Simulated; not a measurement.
# Cost against accuracy in the optics of NaHgF3 (model structure)

How far do the settings move the optical read-outs of NaHgF3 (model structure)? The cell was made here by substitution or stacking, whether or not such a phase is known. It was built so: All Cd replaced by Hg and K replaced by Na in the Pm-3m structure of KCdF3.

Method: DFT, PBE, plane-wave PAW, default files, scalar-relativistic, independent-particle optical response without local fields.

## 1. The starting structure

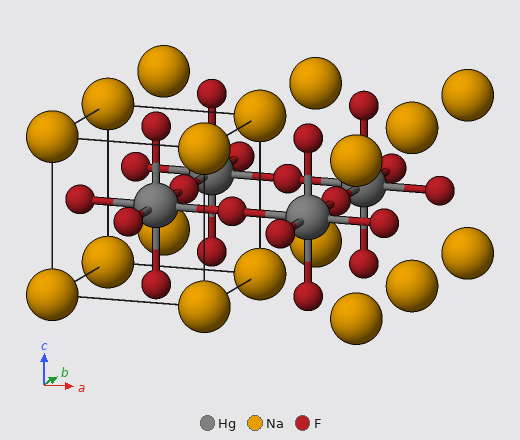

The starting structure, seen slightly off an axis (mercury grey, sodium orange, fluorine red). 2×2×1 cells are drawn. Some periodic images of atoms are drawn too.

## 2. Relaxation

The structure was built or cut out here, so it is relaxed before any spectrum is computed.

This step: DFT, PBE, plane-wave PAW, default files, scalar-relativistic, relaxation.

The input, input.yaml:

```yaml
crystal:
  lattice:
    - [4.00901928, 0.0, 0.0]
    - [0.0, 4.00901928, 0.0]
    - [0.0, 0.0, 4.00901928]
  atoms:
    - { symbol: Hg, position: [0.5, 0.5, 0.5] }
    - { symbol: Na, position: [0.0, 0.0, 0.0] }
    - { symbol: F, position: [0.5, 0.5, 0.0] }
    - { symbol: F, position: [0.5, 0.0, 0.5] }
    - { symbol: F, position: [0.0, 0.5, 0.5] }
kpoints:
  mp_grid: { grid: [6, 6, 6] }
scf:
  occupations: { method: fermi_dirac, width: 0.05 }
hamiltonian:
  xc: pbe
  pseudopotentials: { kind: paw }
output:
  forces: true
  stress: true
relax:
  f_tol: 0.02
  max_steps: 50
  cell: {}
```

Launch:

```bash
$ dft run input.yaml --threads 4 --pin off --max-ram 8192MiB --backend cpu --events-out ev --progress --plain --runs-dir out
```

Numbers of over 12 decimals in the logs are rounded to 6 here.

The program printed:

```text
Engine: dft, aarch64-unknown-linux-gnu
Pseudopotentials: kind: paw
Pseudopotential: Hg, paw, valence charge 20, recommended cutoff 420 eV (normal), Hg.paw
Pseudopotential: Na, paw, valence charge 9, recommended cutoff 420 eV (normal), Na.paw
Pseudopotential: F, paw, valence charge 7, recommended cutoff 420 eV (normal), F.paw
Functional definition: PBE
  parameter kappa = 0.804
[...]
F+E_penalty+E_count = -17725.36028069 eV   max|allowed force component| = 2.221e-29 eV/Å   (the final SCF, on the basis selected at the relaxed cell)
  cell:  # Å, volume = 94.8557 Å³
    - [4.560591, 0, 0]
    - [0, 4.560591, 0]
    - [0, 0, 4.560591]
  atoms:
    - { symbol: Hg, position: [0.5, 0.5, 0.5] }
    - { symbol: Na, position: [0, 0, 0] }
    - { symbol: F, position: [0.5, 0.5, 0] }
    - { symbol: F, position: [0.5, 0, 0.5] }
    - { symbol: F, position: [0, 0.5, 0.5] }
[key lines of the parts left out:]
SCF converged after 7 iterations
Free energy (F): -17725.360281 eV
Fermi energy:    3.443167 eV
P = ⅓ Tr σ = 0.0146 GPa (0.146 kbar)
```

Wall time 8.9 s (4 threads of Arm Neoverse V1, shared host); peak memory 0.41 GiB; 31 s of CPU time.

Step by step:

```
step  energy less that of the first step (eV)  largest force component (eV/Å)  pressure (GPa)  volume (Å³)
   1                                   0.0000                          0.0000           50.41        64.43
   2                                  -2.0843                          0.0000           20.83        74.32
   3                                  -2.7267                          0.0000            4.04        83.30
   4                                  -2.7539                          0.0000            0.29        85.79
   5                                  -2.7536                          0.0000            0.00        85.99
  6*                                  -3.1488                          0.0000            6.40        85.99
   7                                  -3.2576                          0.0000            2.62        90.50
   8                                  -3.2713                          0.0000            0.36        93.93
   9                                  -3.2686                          0.0000            0.03        94.49
 10*                                  -3.3098                          0.0000            0.22        94.49
  11                                  -3.3091                          0.0000            0.01        94.86
 12*                                  -3.3100                          0.0000            0.01        94.86
```

Relaxation steps marked * repeat the geometry before them on a plane-wave basis chosen anew for their cell, so energy and pressure can jump there.

The run keeps the 48 symmetry operations that it works with, so distortions that break them were not tested.

```
     cell as run  before  after   change
           a (Å)   4.009  4.561  +13.8 %
           b (Å)   4.009  4.561  +13.8 %
           c (Å)   4.009  4.561  +13.8 %
volume (Å³/atom)   12.89  18.97  +47.2 %
```

Final coordinates:

```xyz
5
Lattice="4.5606 0.0000 0.0000 0.0000 4.5606 0.0000 0.0000 0.0000 4.5606" Properties=species:S:1:pos:R:3 pbc="T T T"
Hg    2.2803    2.2803    2.2803
Na    0.0000    0.0000    0.0000
F     2.2803    2.2803    0.0000
F     2.2803    0.0000    2.2803
F     0.0000    2.2803    2.2803
```

The relaxation ends with a pressure of 0.01 GPa.

## 3. Spectrum

With the density converged, the vertical transitions are summed over the zone.

This step: DFT, PBE, plane-wave PAW, default files, scalar-relativistic, independent-particle optical response without local fields.

The input, input.yaml:

```yaml
crystal:
  lattice:
    - [4.5605912739, 0.0, 0.0]
    - [0.0, 4.5605912739, 0.0]
    - [0.0, 0.0, 4.5605912739]
  atoms:
    - { symbol: Hg, position: [0.5, 0.5, 0.5] }
    - { symbol: Na, position: [0.0, 0.0, 0.0] }
    - { symbol: F, position: [0.5, 0.5, 0.0] }
    - { symbol: F, position: [0.5, 0.0, 0.5] }
    - { symbol: F, position: [0.0, 0.5, 0.5] }
kpoints:
  mp_grid: { grid: [5, 5, 5] }
scf:
  occupations: { method: fixed }
hamiltonian:
  xc: pbe
  pseudopotentials: { kind: paw }
output:
  optics:
    e_range: [0, 22]
    de: 0.05
    sigma: 0.1
    nscf_kmesh: { grid: [8, 8, 8] }
    bands: { spectra_wanted_up_to: 22 }
```

The program printed:

```text
[...]
Crystal: 5 atoms, lattice volume = 94.856 Å³
Basis set: ecut = 420 eV, 1863 PW (Γ)
Bands: 30, of which v1, the nominal top of the filled ones, is band 25 counted from 1 (24 counted from 0)
[...]
k-points: 10 of 125
[...]
SCF 1 converged in 10 iterations: F = -17725.360421 eV  dr2 = 6.38e-13
[...]
SCF converged after 10 iterations
Free energy (F): -17725.360421 eV
[...]
Fermi energy:    2.927619 eV
[...]
(head of the table of spectra)
# eps_inf(xx yy zz) = 2.971882 2.971882 2.971882
# eps_inf_bands = all
# eps_inf_summed_bands(xx yy zz) = 2.889601 2.889601 2.889601
# eps_inf_completed(xx yy zz) = 2.971882 2.971882 2.971882
# k_sum = mesh_cells
# eps2_relative_error = 0.0005
# eps_inf_relative_error = 0.0041
# f_sum_n_eff(xx yy zz) = 24.188629 24.188629 24.188629 of n_electrons = 50.000000
# f_sum_n_eff_momentum_only(xx yy zz) = 16.473443 16.473443 16.473443
# n_bands = 72
# n_bands_set_by = photon_energy
# valid_up_to_ev = 33.856677
# evaluated_top_ev = 149.900000
# all_electron_strengths = true
# band_completion = completed
# lanczos_steps = 6
# wanted_up_to_ev = 22.000000
# change_inside_cells = 0.0002 (estimated)
```

Run time: 21 s. Hardware: 4 threads; peak memory 1 GiB.

This step gave:

```
electronic dielectric constant ε∞, mean over x, y and z (by symmetry where fewer were run)                                                          : 2.972
absorption onset, first axis (α over 10⁴ cm⁻¹, or the direct gap if that lies higher)                                                               : 2.851 eV
main peak of Im epsilon, first axis                                                                                                                 : 4.231 eV
centre of weight of the strongest loss peak in the window                                                                                           : 15.63 eV
photocurrent from vertical transitions in a film 500 nm thick on a perfect mirror (two passes), AM1.5G, no front reflection, all carriers collected : 2.704 mA/cm²
least direct gap on the mesh                                                                                                                        : 2.835 eV
bands summed                                                                                                                                        : 72
spectra valid up to                                                                                                                                 : 33.86 eV
program's estimate of the k-sum error in Im epsilon                                                                                                 : 0.05 %
electrons in the f-sum                                                                                                                              : 24.19
```

The Im ε, any direction has structure finer than the step of the table below, so its rows give means over 1 eV, whole bins alone (the curve runs from 0 to 22 eV). Peaks (eV: height): 4.2: 3.63, 8.2: 1.87, 12.2: 1.54, 20.2: 0.928.

Im ε, any direction against photon energy; means over each step:

```
photon energy (eV)  Im ε, any direction
                 2                    0
                 3                0.990
                 4                 3.31
                 5                 1.52
                 6                0.684
                 7                0.680
                 8                 1.05
                 9                0.673
                10                 1.20
                11                0.952
                12                 1.36
                13                 1.30
                14                 1.17
                15                0.721
                16                0.937
                17                0.706
                18                0.460
                19                0.567
                20                0.618
                21                0.486
```

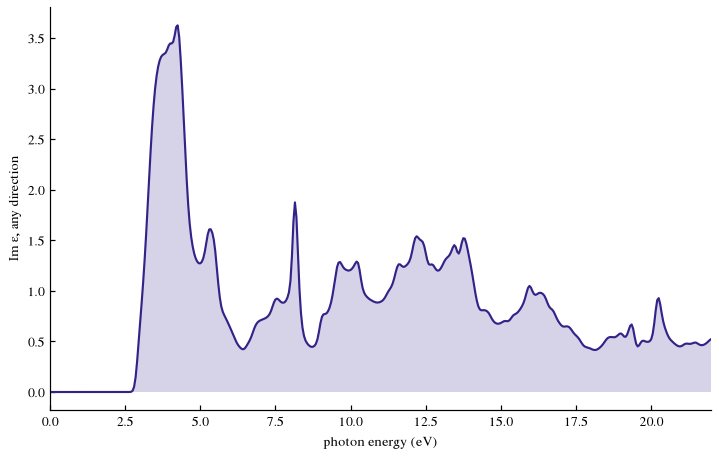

Im ε, any direction, plotted against photon energy.

## 4. Sum at the mesh points, 7×7×7

How good is the plain sum over mesh points?

Changes to input.yaml since step 3:

```diff
@@ -23,3 +23,4 @@
     sigma: 0.1
-    nscf_kmesh: { grid: [8, 8, 8] }
+    nscf_kmesh: { grid: [7, 7, 7] }
+    kdotp_interpolation: "off"
     bands: { spectra_wanted_up_to: 22 }
```

The program printed:

```text
[...]
Crystal: 5 atoms, lattice volume = 94.856 Å³
Basis set: ecut = 420 eV, 1863 PW (Γ)
Bands: 30, of which v1, the nominal top of the filled ones, is band 25 counted from 1 (24 counted from 0)
[...]
k-points: 10 of 125
[...]
SCF 1 converged in 10 iterations: F = -17725.360421 eV  dr2 = 6.38e-13
[...]
SCF converged after 10 iterations
Free energy (F): -17725.360421 eV
[...]
Fermi energy:    2.927619 eV
[...]
(head of the table of spectra)
# eps_inf(xx yy zz) = 2.971707 2.971707 2.971707
# eps_inf_bands = all
# eps_inf_summed_bands(xx yy zz) = 2.889586 2.889586 2.889586
# eps_inf_completed(xx yy zz) = 2.971707 2.971707 2.971707
# k_sum = mesh_points (output.optics.kdotp_interpolation: off)
# eps_inf_relative_error = 0.0088
# f_sum_n_eff(xx yy zz) = 24.206583 24.206583 24.206583 of n_electrons = 50.000000
# f_sum_n_eff_momentum_only(xx yy zz) = 16.484959 16.484959 16.484959
# n_bands = 72
# n_bands_set_by = photon_energy
# valid_up_to_ev = 33.862286
# evaluated_top_ev = 149.550000
# all_electron_strengths = true
# band_completion = completed
# lanczos_steps = 6
# wanted_up_to_ev = 22.000000
```

It took 6.3 s on 4 threads; peak memory 0.45 GiB; 22 s of CPU time.

Numbers from this step:

```
centre of weight of the strongest loss peak in the window : 5.715 eV
electrons in the f-sum                                    : 24.21
```

The sum runs over mesh points 0.20 Å⁻¹ apart with no interpolation, so peaks are partly noise of the mesh and static values carry its error.

The Im ε has structure finer than the step of the table below, so its rows give means over 1 eV, whole bins alone (the curve runs from 0 to 22 eV). Peaks (eV: height): base run 4.2: 3.63, 8.2: 1.87, 12.2: 1.54, 20.2: 0.928; sum at the mesh points, 7×7×7 3.2: 3.01, 3.8: 6.02, 4.2: 5.08, 5.5: 2.32, 8.2: 1.78, 12.1: 2.06, 13.7: 1.73.

The runs together. Table of Im ε by photon energy; means over each step:

```
photon energy (eV)  base run  sum at the mesh points, 7×7×7
                 2         0                              0
                 3     0.990                          0.884
                 4      3.31                           3.48
                 5      1.52                           1.39
                 6     0.684                          0.723
                 7     0.680                          0.691
                 8      1.05                           1.02
                 9     0.673                          0.723
                10      1.20                           1.19
                11     0.952                          0.990
                12      1.36                           1.33
                13      1.30                           1.28
                14      1.17                           1.18
                15     0.721                          0.752
                16     0.937                          0.913
                17     0.706                          0.685
                18     0.460                          0.484
                19     0.567                          0.563
                20     0.618                          0.612
                21     0.486                          0.467
```

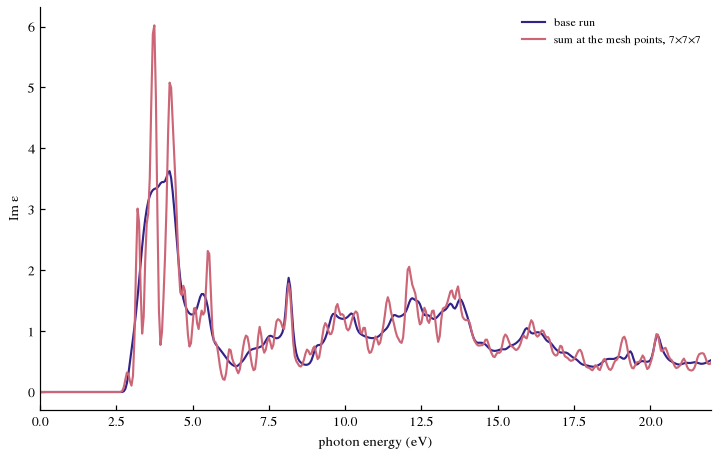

Im ε against photon energy.

ε∞ stays at 2.97, the least direct gap stays at 2.83 eV and another loss peak is now the strongest, at 5.71 eV against 15.6 eV before, in 30 % of the base run's time.

## 5. Norm-conserving files

The geometry of step 3 again, with the potentials and the cutoff changed.

Another family of potentials for the same physics.

This step: DFT, PBE, plane waves, norm-conserving files, scalar-relativistic, independent-particle optical response without local fields.

Changes to input.yaml since step 4:

```diff
@@ -17,3 +17,3 @@
   xc: pbe
-  pseudopotentials: { kind: paw }
+  pseudopotentials: { kind: nc }
 output:
@@ -23,4 +23,3 @@
     sigma: 0.1
-    nscf_kmesh: { grid: [7, 7, 7] }
-    kdotp_interpolation: "off"
+    nscf_kmesh: { grid: [8, 8, 8] }
     bands: { spectra_wanted_up_to: 22 }
```

The cutoff isn't typed and follows the default for these files.

The program printed:

```text
[...]
Crystal: 5 atoms, lattice volume = 94.856 Å³
Basis set: ecut = 1320 eV, 10395 PW (Γ)
Bands: 30, of which v1, the nominal top of the filled ones, is band 25 counted from 1 (24 counted from 0)
[...]
k-points: 10 of 125
[...]
SCF 1 converged in 9 iterations: F = -7825.893793 eV  dr2 = 4.13e-9
[...]
SCF converged after 9 iterations
Free energy (F): -7825.893793 eV
[...]
Fermi energy:    2.891030 eV
[...]
(head of the table of spectra)
# eps_inf(xx yy zz) = 2.976891 2.976891 2.976891
# eps_inf_bands = all
# eps_inf_summed_bands(xx yy zz) = 2.892945 2.892945 2.892945
# eps_inf_completed(xx yy zz) = 2.976891 2.976891 2.976891
# k_sum = mesh_cells
# eps2_relative_error = 0.0008
# eps_inf_relative_error = 0.0040
# f_sum_n_eff(xx yy zz) = 24.251583 24.251583 24.251583 of n_electrons = 50.000000
# f_sum_n_eff_momentum_only(xx yy zz) = 25.914125 25.914125 25.914125
# n_bands = 72
# n_bands_set_by = photon_energy
# valid_up_to_ev = 33.851823
# evaluated_top_ev = 150.000000
# band_completion = completed
# lanczos_steps = 12
# wanted_up_to_ev = 22.000000
# change_inside_cells = 0.0002 (estimated)
```

Elapsed: 74 s, on 4 threads; peak memory 2 GiB; 4.9 min of CPU time.

This step gave:

| Item | Value |
| --- | --- |
| electronic dielectric constant ε∞, mean over x, y and z (by symmetry where fewer were run) | 2.977 |
| absorption onset, first axis (α over 10⁴ cm⁻¹, or the direct gap if that lies higher) | 2.831 eV |
| main peak of Im epsilon, first axis | 4.224 eV |
| centre of weight of the strongest loss peak in the window | 15.61 eV |
| photocurrent from vertical transitions in a film 500 nm thick on a perfect mirror (two passes), AM1.5G, no front reflection, all carriers collected | 2.835 mA/cm² |
| least direct gap on the mesh | 2.810 eV |
| spectra valid up to | 33.85 eV |
| program's estimate of the k-sum error in Im epsilon | 0.08 % |
| electrons in the f-sum | 24.25 |

The Im ε has structure finer than the step of the table below, so its rows give means over 1 eV, whole bins alone (the curve runs from 0 to 22 eV). Peaks (eV: height): base run 4.2: 3.63, 8.2: 1.87, 12.2: 1.54, 20.2: 0.928; norm-conserving files 4.2: 3.63, 8.2: 1.87, 12.2: 1.54, 20.2: 0.921.

The runs together. Table of Im ε by photon energy; means over each step:

```
photon energy (eV)  base run  norm-conserving files
                 2         0                      0
                 3     0.990                   1.01
                 4      3.31                   3.30
                 5      1.52                   1.51
                 6     0.684                  0.670
                 7     0.680                  0.678
                 8      1.05                   1.05
                 9     0.673                  0.682
                10      1.20                   1.20
                11     0.952                  0.950
                12      1.36                   1.37
                13      1.30                   1.30
                14      1.17                   1.16
                15     0.721                  0.717
                16     0.937                  0.938
                17     0.706                  0.701
                18     0.460                  0.460
                19     0.567                  0.565
                20     0.618                  0.618
                21     0.486                  0.483
```

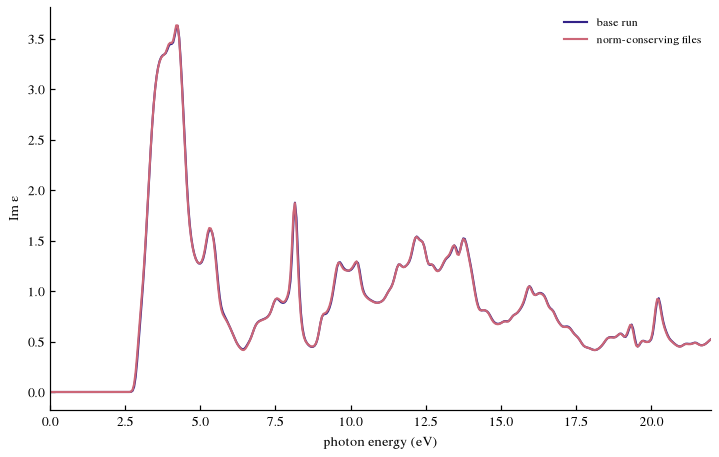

Im ε, plotted against photon energy.

ε∞ hardly moves (2.972 to 2.977), the least direct gap goes from 2.83 to 2.81 eV, the onset goes from 2.85 to 2.83 eV and the main peak hardly moves (4.231 to 4.224 eV), at 3.4 times the base run's time.

(Part 1 of 2 ends here.)

[Logs are printed without paths, hosts, clocks, repeated set-up lines and the standing remarks that a program may print on its own settings, such as how far it seeks lower states.]

[Hosts, paths, dates, database ids (printed as entryN), source tags and the programs' standing remarks are cut or masked in the printed files.]
